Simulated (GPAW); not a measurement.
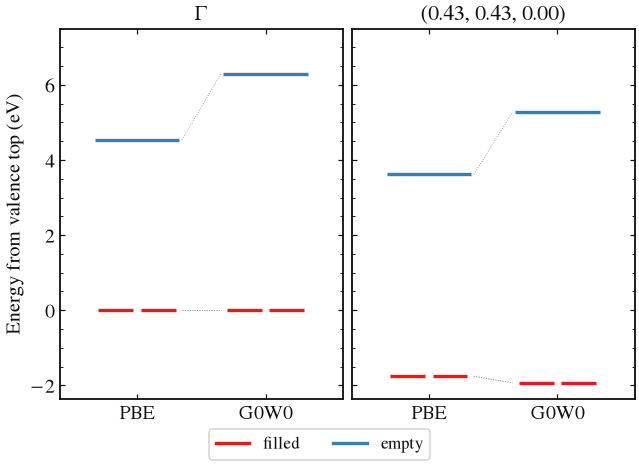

Levels at Γ and (0.43, 0.43, 0.00) in PBE and in G0W0, each set counted from its own valence top.

System: zincblende AlN, space group F-43m, 2 atoms in the cell, volume scaled by a factor 0.96; cubic a = 4.309 Å. Starting point: PBE, GPAW PAW data sets (gpaw-data 1.2.1), no spin polarisation, no spin-orbit coupling, 7×7×7 k mesh, 600 eV cutoff, Fermi-Dirac smearing of 0.001 eV (GPAW). Many-body step: G0W0 with response ecut 250 eV, frequency ppa and response bands 179.

### By how much does the gap open?

Over the k points computed, the smallest gap goes from 3.62 eV in PBE to 5.27 eV in G0W0, a change of +1.65 eV (+46 %).

### Is the valence band stretched or squeezed?

Down to 1.8 eV under the top, the filled levels drop by about 0.10 eV more for each eV of depth, so the valence band is stretched by about 10 %.

### What are the quasiparticle weights at the band edges?

Z lies between 0.79 and 0.84 for the top filled and first empty levels.

| k point | PBE direct gap (eV) | G0W0 direct gap (eV) |
| --- | --- | --- |
| Γ | 4.54 | 6.29 |
| (0.43, 0.43, 0.00) | 5.38 | 7.21 |

The k mesh is coarse. The quasiparticle gap is taken among the few k points that were corrected. The long-wavelength limit can be off by a per cent or two. An odd mesh through Γ misses points on the zone boundary, where band edges often lie. Measurements of this composition are mostly on another form, of space group No. 186. Bands, cutoffs and mesh are finite, so these values aren't at the basis limit.

Cost: the GPAW run behind this (2 atoms in its input) took 11 min of wall time on one thread of AMD EPYC 9R45 (Zen 5). The host was shared with other jobs.
